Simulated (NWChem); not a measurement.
**SiH3Cl (chlorosilane): B3LYP/aug-cc-pVDZ**

Wanted: energy and gradient of SiH3Cl (chlorosilane). 

The calculation is run with NWChem 7.3.0.

**The experiment to reproduce.**

From NIST CCCBDB, for the gas: dipole moment 1.31 D.

The results are compared with them further down.

## 1. The system as given

SiH3Cl: 5 atoms, total charge 0, spin state singlet. As SMILES, `[SiH3]Cl`. Geometry: relaxed at PBE0-D4/def2-TZVP.

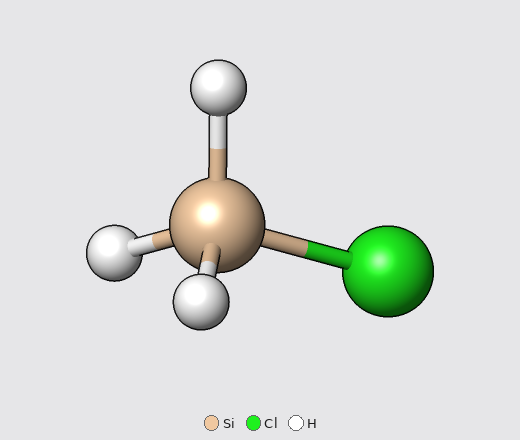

Viewed from a chosen angle; silicon light orange, chlorine green, hydrogen white.

## 2. Energy and gradient at B3LYP/aug-cc-pVDZ

File test.nw:

```
START test
memory total 2200 mb
charge 0

GEOMETRY units angstroms noautosym nocenter noautoz
Si      -0.112000       0.018600      -0.030900
Cl       1.838300      -0.513500       0.329900
H       -0.950900      -0.488300       1.079100
H       -0.534700      -0.585700      -1.314900
H       -0.190800       1.495400      -0.104700
END

BASIS spherical bse
* library aug-cc-pVDZ
END

DFT
xc b3lyp
grid xfine
convergence energy 1e-08
maxiter 100
mulliken
END

TASK dft gradient
```

Started as:

```sh
$ nwchem test.nw > test.out
```

The program printed:

```text
[...]
          Wavefunction type:  closed shell.
          No. of atoms     :     5
          No. of electrons :    34
[...]
          Charge           :     0
          Spin multiplicity:     1
[...]
          AO basis - number of functions:    81
[...]
              XC Information
              --------------
                         B3LYP Method XC Potential
                     Hartree-Fock (Exact) Exchange  0.200
                        Slater Exchange Functional  0.800 local
                    Becke 1988 Exchange Functional  0.720 non-local
              Lee-Yang-Parr Correlation Functional  0.810
                  VWN I RPA Correlation Functional  0.190 local
[...]
 d= 0,ls=0.0,diis     1   -751.5447600921 -8.38D+02  1.12D-02  2.21D-01     4.7
[...]
 d= 0,ls=0.0,diis     8   -751.5712299700 -3.15D-10  6.08D-07  3.78D-09    28.5
         Total DFT energy =     -751.571229970049
      One electron energy =    -1210.022044653043
           Coulomb energy =      422.441497578095
    Exchange-Corr. energy =      -50.327907365351
 Nuclear repulsion energy =       86.337224470250
[...]
      Total Density - Mulliken Population Analysis
     ---------------------------------------------
    Atom       Charge   Shell Charges
 -----------   ------   -------------------------------------------------------
    1 Si  14    14.47   2.00  2.03  0.80  0.67 -0.10  6.02  1.53  1.12  0.02  0.29  0.09
    2 Cl  17    17.34   2.00  2.04  0.95  0.95  0.07  6.00  3.11  2.10  0.08  0.02  0.01
    3 H    1     0.73   0.75 -0.03  0.01  0.01 -0.01
    4 H    1     0.73   0.75 -0.03  0.01  0.01 -0.01
    5 H    1     0.73   0.75 -0.03  0.01  0.01 -0.01
[...]
  wavefunction    = closed shell
                         DFT ENERGY GRADIENTS
    atom               coordinates                        gradient
                 x          y          z           x          y          z
   1 Si     -0.211649   0.035149  -0.058393    0.014696  -0.003998   0.002685
   2 Cl      3.473883  -0.970374   0.623421   -0.016723   0.004561  -0.003091
   3 H      -1.796940  -0.922753   2.039203    0.001460   0.001075  -0.002266
   4 H      -1.010436  -1.106813  -2.484801    0.000632   0.001286   0.002564
   5 H      -0.360560   2.825896  -0.197854   -0.000065  -0.002924   0.000108
[...]
```

Run time: 47 s. Hardware: 1 thread of Intel Xeon Platinum 8488C (Sapphire Rapids), shared host; peak memory 0.13 GiB.

## 3. Outcome

At B3LYP/aug-cc-pVDZ:

| quantity | value |
| --- | --- |
| total energy | -751.57123 Eh |
| dipole moment | 1.38 D |
| HOMO energy | -8.77 eV |
| LUMO energy | -0.66 eV |
| HOMO–LUMO gap | 8.12 eV |
| largest force on an atom | 0.905 eV/Å |

In words: Mulliken charges run from -0.47 on Si1 to +0.27 on H3; in a basis this large or diffuse they mean little. The largest force is 0.91 eV/Å: the shape isn't a stationary point for this species at this level. The measured dipole moment is 1.31 D (NIST CCCBDB); the computed value is 0.07 D (5 %) too high.
